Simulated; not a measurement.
```cif
data_structure
_symmetry_space_group_name_H-M 'P 1'
_symmetry_Int_Tables_number 1
_cell_length_a 2.6512
_cell_length_b 2.6512
_cell_length_c 4.7371
_cell_angle_alpha 90.000
_cell_angle_beta 90.000
_cell_angle_gamma 120.000
_cell_volume 28.84
loop_
_atom_site_label
_atom_site_type_symbol
_atom_site_fract_x
_atom_site_fract_y
_atom_site_fract_z
_atom_site_occupancy
Ir1 Ir 0.66667 0.33333 0.75000 1
Ir2 Ir 0.33333 0.66667 0.25000 1
```

Space group P6₃/mmc; a structure from a database of computed crystals, not necessarily the ambient phase; computed pressure about −10 GPa in this cell; computed without spin polarisation.

Method: DFT LDA, scalar-relativistic, plane waves, PAW.

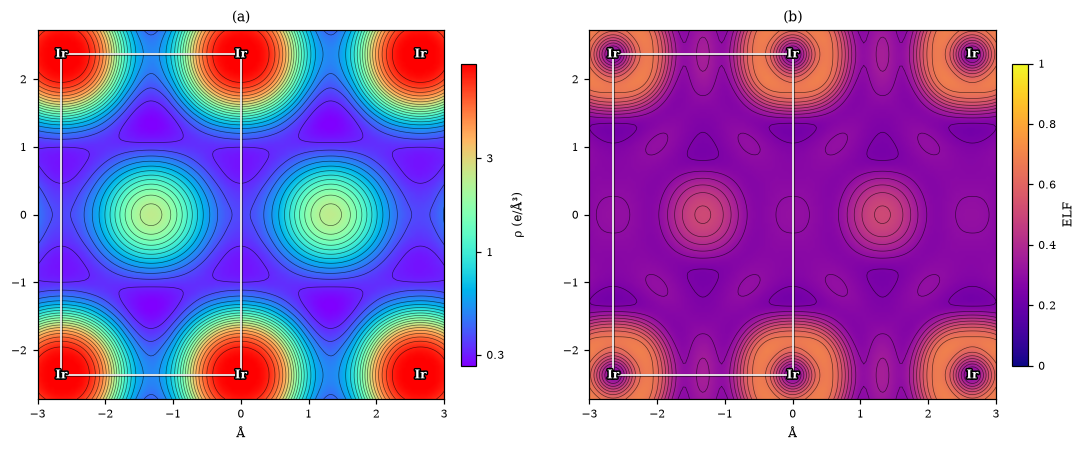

Ir. (a) valence charge density (pseudo); (b) ELF on the (100) plane of the conventional cell.

### Read the bonding off the picture.

The section cuts through Ir sites.
Atoms just off the plane (Ir, 0.8 Å away) can leave unmarked features too.
Ir–Ir (2.65 Å): ρ at the midpoint is about 0.5 e/Å³; the ELF is about 0.35 at the midpoint.
Between the atoms the lowest density in this plane is 0.26 e/Å³.
The features right at Ir lie inside the PAW spheres, where the map follows smoothed inner orbitals and isn't to be read closely.

### Does the calculation give a band gap?

It is gapless in this calculation (a metal or semimetal).

Run time: a run of the LDA single point behind this (2 atoms in its input) took 5.1 s (wall time) on one thread of AMD EPYC 7R43 (Zen 3), with a peak memory of 0.43 GiB. Launch command: `dft run input.yaml --threads 1 --pin off --max-ram 2048MiB --backend cpu --events-out ev --progress --plain --runs-dir out`. The host was shared with other jobs. The program was a development build.
